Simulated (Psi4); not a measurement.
# A workflow on C3HN (cyanoacetylene)

We compute a geometry optimisation (BLYP/6-31G), then the harmonic vibrations of C3HN (cyanoacetylene). Input form: an ASE script.

The results are computed with Psi4 1.11.

**The experiment to reproduce.**

From NIST CCCBDB, for the gas: dipole moment 3.72 D.

The runs below are set against these values where they give the same quantity.

## (1) The molecule

The species is C3HN (5 atoms), meant as a singlet with charge 0. As SMILES, `C#CC#N`. Geometry: relaxed at PBE0-D4/def2-TZVP (4 decimals). The run starts from this shape.

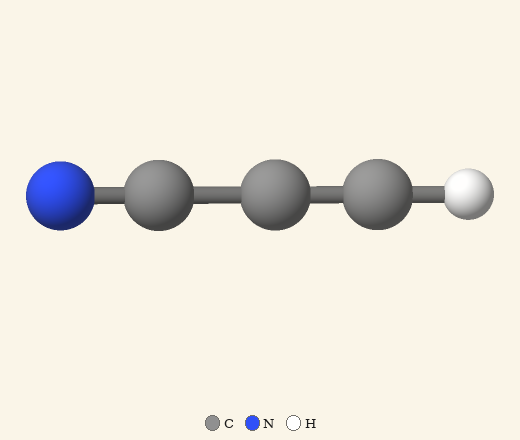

The structure, seen from a chosen angle (carbon grey, nitrogen blue, hydrogen white).

## (2) A geometry optimisation at BLYP/6-31G (density fitting) (run 1)

Input file c3hn.sdf:

```

     RDKit          3D

  5  4  0  0  0  0  0  0  0  0999 V2000
   -0.1378    1.2530    0.1488 C   0  0  0  0  0  0  0  0  0  0  0  0
   -0.0003    0.0689    0.0021 C   0  0  0  0  0  0  0  0  0  0  0  0
    0.1575   -1.2806   -0.1650 C   0  0  0  0  0  0  0  0  0  0  0  0
    0.2911   -2.4184   -0.3056 N   0  0  0  0  0  0  0  0  0  0  0  0
   -0.2606    2.3035    0.2783 H   0  0  0  0  0  0  0  0  0  0  0  0
  2  1  3  0
  3  2  1  0
  4  3  3  0
  5  1  1  0
M  END
$$$$
```

Input file c3hn_ase.py:

```python
import numpy as np
from ase.calculators.psi4 import Psi4
from ase.io import read
from ase.optimize import BFGS

mol = read('c3hn.sdf')
calc = Psi4(atoms=mol, method='blyp', basis='6-31G', memory='1600MB', num_threads=1, charge=0, multiplicity=1, label='psi4-calc')
mol.calc = calc

opt = BFGS(mol)
done = opt.run(fmax=0.05, steps=40)
print('converged:', done)
for s, p in zip(mol.symbols, mol.positions):
    print(f'{s:2s} {p[0]:12.6f} {p[1]:12.6f} {p[2]:12.6f}')
```

The run is started by

```
$ python c3hn_ase.py
```

psi4-calc.dat:

```text
[...]
  Running in c1 symmetry.
[...]
  Nuclear repulsion =   75.922244699138673
[...]
  Multiplicity = 1
[...]
  Nalpha       = 13
  Nbeta        = 13
[...]
    Number of basis functions: 38
[...]
   @DF-RKS iter   1:  -169.28388623779523   -3.73206e-01   1.57856e-02 DIIS/ADIIS
[...]
   @DF-RKS iter  12:  -169.48952495390012   -3.97904e-13   1.42972e-09 DIIS
[...]
    Orbital Energies [Eh]
    ---------------------
    Doubly Occupied:
       1A    -14.064793     2A     -9.998338     3A     -9.985768
       4A     -9.980000     5A     -0.848961     6A     -0.729122
       7A     -0.614843     8A     -0.500218     9A     -0.351398
      10A     -0.351398    11A     -0.317847    12A     -0.266360
      13A     -0.266360
[...]
  @DF-RKS Final Energy:  -169.48952495390012
   => Energetics <=
    Nuclear Repulsion Energy =             75.9222446991386732
    One-Electron Energy =                -377.4696798789469767
    Two-Electron Energy =                 155.3851190313303618
    DFT Exchange-Correlation Energy =     -23.3272088054221776
    Empirical Dispersion Energy =           0.0000000000000000
    VV10 Nonlocal Energy =                  0.0000000000000000
    Total Energy =                       -169.4895249539001156
[...]
 Multipole Moments:
 ------------------------------------------------------------------------------------
     Multipole            Electronic (a.u.)      Nuclear  (a.u.)        Total (a.u.)
 ------------------------------------------------------------------------------------
 L = 1.  Multiply by 2.5417464519 to convert [e a0] to [Debye]
 Dipole X            :          0.1504885           -0.3231727           -0.1726843
 Dipole Y            :         -1.2926099            2.7690955            1.4764856
 Dipole Z            :         -0.1598641            0.3423918            0.1825277
 Magnitude           :                                                    1.4977136
[...]
  -Total Gradient:
     Atom            X                  Y                   Z
    ------   -----------------  -----------------  -----------------
       1        0.000041244297    -0.000147656478    -0.000001683511
       2       -0.000034242198     0.000124622613     0.000014243565
       3        0.000000408748    -0.000132595197    -0.000026537610
       4       -0.000001858350     0.000147936960     0.000022863115
       5       -0.000005450879     0.000007077182    -0.000008962618
[...]
```

On the terminal:

```text
Step     Time          Energy          fmax
BFGS:    0 hh:mm:ss    -4611.934506        4.260797
BFGS:    1 hh:mm:ss    -4611.489310       10.721512
BFGS:    2 hh:mm:ss    -4612.023155        1.865204
BFGS:    3 hh:mm:ss    -4611.978093        3.063651
BFGS:    4 hh:mm:ss    -4612.043127        0.182286
BFGS:    5 hh:mm:ss    -4612.044245        0.116663
BFGS:    6 hh:mm:ss    -4612.044891        0.007884
converged: True
C     -0.140524     1.274862     0.151411
C      0.000221     0.065698     0.001702
C      0.158088    -1.285382    -0.165519
N      0.295960    -2.460480    -0.310839
H     -0.263845     2.331703     0.281844
```

It took 66 s on 1 thread of Intel Xeon at 2.50GHz (Skylake/Cascade Lake), shared host; peak memory 0.4 GiB.

Steps, from the record of the run:

```tsv
step	energy from the first frame kept (eV)	largest force (eV/Å)
0	0.0000	4.2608
1	0.4452	10.7215
2	-0.0886	1.8652
3	-0.0436	3.0637
4	-0.1086	0.1823
5	-0.1097	0.1167
6	-0.1104	0.0079
```

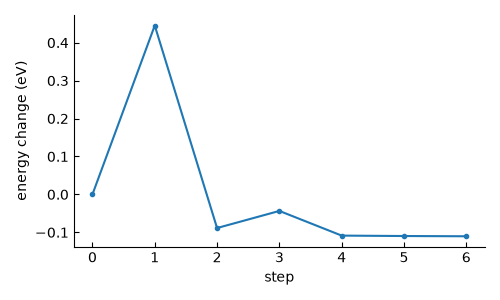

Energy along the run.

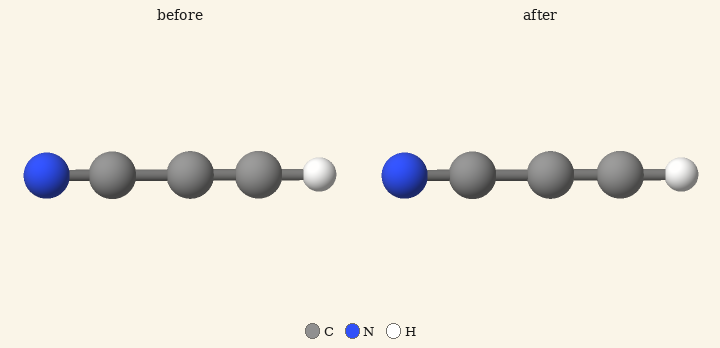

Before and after, at one scale.

After the run. Bond lengths: C1–C2 1.226 Å, C2–C3 1.371 Å, C3–N4 1.192 Å, C1–H5 1.072 Å. Angles: C1–C2–C3 180.0°, C2–C3–N4 180.0°, C2–C1–H5 180.0°.

## (3) The harmonic vibrations at BLYP/6-31G (density fitting) (run 2)

Input file c3hn.sdf:

```

     RDKit          3D

  5  4  0  0  0  0  0  0  0  0999 V2000
   -0.1414    1.2826    0.1524 C   0  0  0  0  0  0  0  0  0  0  0  0
   -0.0007    0.0734    0.0027 C   0  0  0  0  0  0  0  0  0  0  0  0
    0.1572   -1.2777   -0.1646 C   0  0  0  0  0  0  0  0  0  0  0  0
    0.2951   -2.4528   -0.3099 N   0  0  0  0  0  0  0  0  0  0  0  0
   -0.2647    2.3394    0.2828 H   0  0  0  0  0  0  0  0  0  0  0  0
  2  1  3  0
  3  2  1  0
  4  3  3  0
  5  1  1  0
M  END
$$$$
```

Input file run.py:

```python
import numpy as np
from ase.calculators.psi4 import Psi4
from ase.io import read
from ase.vibrations import Vibrations

atoms = read('c3hn.sdf')
calc = Psi4(atoms=atoms, method='blyp', basis='6-31G', memory='1600MB', num_threads=1, charge=0, multiplicity=1, label='calc', reference='rks')
atoms.calc = calc

vib = Vibrations(atoms, delta=0.005)
vib.run()
vib.summary()
```

The run is started by

```
$ python run.py
```

calc.dat:

```text
[...]
  Running in c1 symmetry.
[...]
  Nuclear repulsion =   75.918907493610931
[...]
  Multiplicity = 1
[...]
  Nalpha       = 13
  Nbeta        = 13
[...]
    Number of basis functions: 38
[...]
   @DF-RKS iter   1:  -169.28384739759591   -3.73325e-01   1.57869e-02 ADIIS/DIIS
[...]
   @DF-RKS iter  12:  -169.48952426988666   -5.11591e-13   1.41586e-09 DIIS
[...]
    Orbital Energies [Eh]
    ---------------------
    Doubly Occupied:
       1A    -14.064789     2A     -9.998339     3A     -9.985773
       4A     -9.980047     5A     -0.848956     6A     -0.729108
       7A     -0.614811     8A     -0.500099     9A     -0.351389
      10A     -0.351389    11A     -0.317843    12A     -0.266353
      13A     -0.266353
[...]
  @DF-RKS Final Energy:  -169.48952426988666
   => Energetics <=
    Nuclear Repulsion Energy =             75.9189074936109307
    One-Electron Energy =                -377.4634886420639646
    Two-Electron Energy =                 155.3820145703852802
    DFT Exchange-Correlation Energy =     -23.3269576918188619
    Empirical Dispersion Energy =           0.0000000000000000
    VV10 Nonlocal Energy =                  0.0000000000000000
    Total Energy =                       -169.4895242698866582
[...]
 Multipole Moments:
 ------------------------------------------------------------------------------------
     Multipole            Electronic (a.u.)      Nuclear  (a.u.)        Total (a.u.)
 ------------------------------------------------------------------------------------
 L = 1.  Multiply by 2.5417464519 to convert [e a0] to [Debye]
 Dipole X            :          0.1504454           -0.3231451           -0.1726997
 Dipole Y            :         -1.2925888            2.7690935            1.4765047
 Dipole Z            :         -0.1622660            0.3469829            0.1847168
 Magnitude           :                                                    1.4980025
[...]
  -Total Gradient:
     Atom            X                  Y                   Z
    ------   -----------------  -----------------  -----------------
       1        0.000085337144    -0.000503156138    -0.000229740541
       2       -0.000037154993     0.000106152810     0.000032605884
       3        0.000006868575    -0.000165769256     0.000026619403
       4       -0.000001518940     0.000144043629     0.000009613351
       5       -0.000053427918     0.000418103495     0.000160911906
[...]
```

On the terminal:

```text
---------------------
  #    meV     cm^-1
---------------------
  0    0.7i      5.6i
  1    0.7i      5.3i
  2    0.0       0.1
  3    0.0       0.3
  4    0.1       0.8
  5   29.5     238.1
  6   29.5     238.1
  7   70.1     565.6
  8   70.1     565.6
  9   79.5     640.9
 10   79.5     640.9
 11  110.3     889.5
 12  256.7    2070.7
 13  279.9    2257.8
 14  424.6    3424.4
---------------------
Zero-point energy: 0.715 eV
```

It took 4.2 min on 1 thread of Intel Xeon at 2.50GHz (Skylake/Cascade Lake), shared host; peak memory 0.73 GiB.

## (4) Summary of results

| quantity | value |
| --- | --- |
| run 1, BLYP/6-31G: total energy at the end | -169.48952 Eh |
| run 1, BLYP/6-31G: dipole moment | 3.81 D |
| run 1, BLYP/6-31G: HOMO energy | -7.25 eV |
| run 1, BLYP/6-31G: LUMO energy | -2.19 eV |
| run 1, BLYP/6-31G: HOMO–LUMO gap | 5.06 eV |

In words: The optimisation (run 1, BLYP/6-31G) took 6 steps and changed the energy by -0.110 eV. Experiment gives 3.72 D for the dipole moment (NIST CCCBDB), so the computed value is 0.09 D (2.3 %) too high.
